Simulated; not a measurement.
# Relaxation around an O vacancy in ZrO₂

An O vacancy in ZrO₂, a crystal with space group Pca2₁: charge state +1, in a supercell of 95 atoms whose total spin moment was set to 1 μB. The atoms were relaxed with PBEsol.

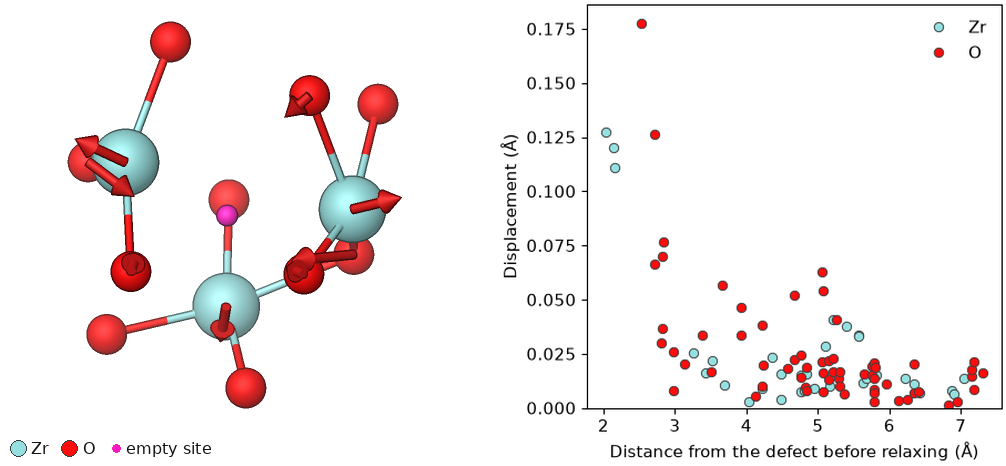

Left: the surroundings of the defect before relaxing, with arrows 8 times as long as the displacements. Right: how far each atom moves.

The nearest neighbours of the empty site are three Zr. Their distance from it grows from 2.11 to 2.23 Å on average. One O from farther out comes as near as that, 2.37 Å away. The largest displacement is 0.18 Å; beyond 5.1 Å, half the shortest distance between a defect and its periodic image, no atom moves by more than 0.06 Å.

Cost of the run (relaxation of atoms, PBEsol, spin-polarised, Zr32O63, 95 atoms, charge +1, k-mesh 1×1×1, cutoff 420 eV): 3.2 min of wall time on 8 threads of Arm Neoverse V1, shared host.
